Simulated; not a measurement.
System: LaMnO3, space group R-3c.

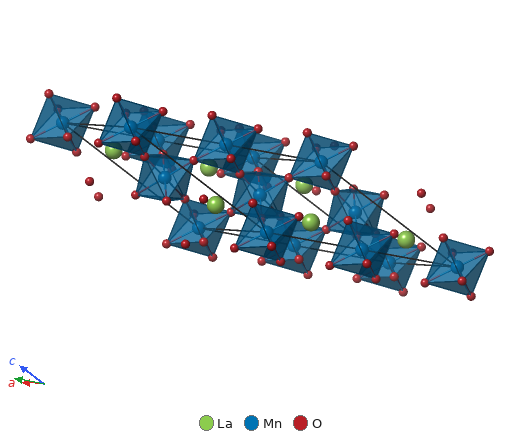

The structure (lanthanum green, manganese blue, oxygen red). Some periodic images of atoms are drawn too.

It takes space group R-3c (No. 167, trigonal). Conventional cell: a = 5.501 Å, b = 5.501 Å, c = 13.276 Å, α = 90.00°, β = 90.00°, γ = 120.00°. Nearest to La lie 12 O at 2.44 to 3.06 Å. Nearest to Mn lie 6 O at 1.96 Å. O has 2 Mn at 1.96 Å and 4 La at 2.44 to 3.06 Å nearest. Nearest to O lie 2 Mn at 1.96 Å and 4 La at 2.44 to 3.06 Å. Farther neighbours and most contacts between anions are not listed.

```
La Mn O
1.0
     2.75040    1.58794    4.42533
    -5.50080    3.17589    8.85067
    -2.75040   -1.58794    8.85067
La Mn O
4 4 12
Direct
  0.75000 0.00000 0.75000
  0.75000 0.50000 0.75000
  0.25000 0.00000 0.25000
  0.25000 0.50000 0.25000
  0.00000 0.00000 0.00000
  0.00000 0.50000 0.00000
  0.50000 0.00000 0.50000
  0.50000 0.50000 0.50000
  0.80670 0.22165 0.25000
  0.80670 0.72165 0.25000
  0.25000 0.05670 0.69330
  0.25000 0.55670 0.69330
  0.69330 0.72165 0.80670
  0.69330 0.22165 0.80670
  0.19330 0.77835 0.75000
  0.19330 0.27835 0.75000
  0.75000 0.94330 0.30670
  0.75000 0.44330 0.30670
  0.30670 0.27835 0.19330
  0.30670 0.77835 0.19330
```

Level of theory: PBE with U = 4 eV on Mn d; plane-wave spin-polarised DFT, collinear, default PAW files, self-consistent single point. Run with cutoff 420 eV, 8×4×8 k-mesh, Fermi-Dirac occupations, smearing width 0.05 eV, search for lower states off, initial order antiferro q=(0,1/2,1/2) +--+, supercell matrix ([1, 0, 0], [0, 2, 0], [0, 1, 1]), start orbitals matrices of the lowest run so far, starting moments on Mn, summing to 0 μB. Functional: PBE with U = 4 eV on Mn d. The cell is a database entry; whether it is the phase that this substance takes at low temperature was not checked, so the results belong to this structure alone. The program's own search for lower states was off in the run that this rests on. This state has no gap, for one spin at least. The orders may have ended in unlike orbital states under U, so the ranking may not be one of magnetic orders alone and the state may not be the lowest.

Give the site moment at this level of theory.

Opposed moments of equal size cancel, so the cell has no net moment. Symmetry leaves 4 kinds of site among the 20 atoms, and equivalent atoms carry values of equal size. Of the site moment by atom, the largest in size is 3.42 μB, on Mn5.

Site moment by atom:

```csv
atom,site moment (μB)
La1,0.00
La2,0.00
La3,0.00
La4,0.00
Mn5,3.42
Mn6,-3.42
Mn7,-3.42
Mn8,3.42
O9,0.02
O10,-0.02
O11,0.00
O12,0.00
O13,0.02
O14,-0.02
O15,0.02
O16,-0.02
O17,0.00
O18,0.00
O19,0.02
O20,-0.02
```

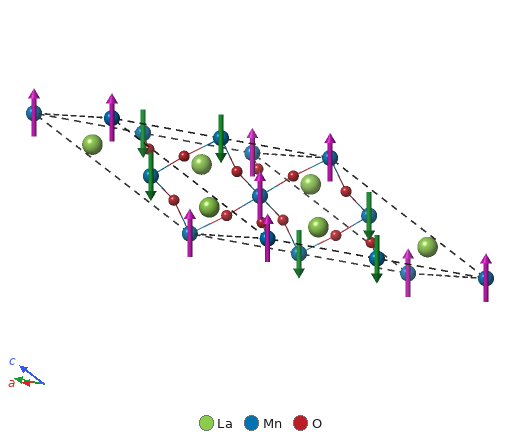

Site moment as arrows, the longest 3.42 μB. Up and down stand for the sign. Arrows give size and sign along the axis of quantisation, drawn up and down the page. The two directions have two colours. Bonds to atoms that aren't drawn are left out.

[Logs and program files are shortened in this print: banners, set-up blocks, solver, clock and traceback lines can be left out without a mark of their own.]

Measured cost: 75 s on 4 threads of Arm Neoverse V1, shared host (SCF, PBE+U, spin-polarised, LaMnO3, 20 atoms, k-mesh 8×4×8, cutoff 420 eV).

[Logs are printed without paths, hosts, clocks, repeated set-up lines and the standing remarks that a program may print on its own settings, such as how far it seeks lower states.]

[Hosts, paths, dates, database ids (printed as entryN), source tags and the programs' standing remarks are cut or masked in the printed files.]

[Where a cell is said to come from a database of computed structures, the database is the Materials Project.]
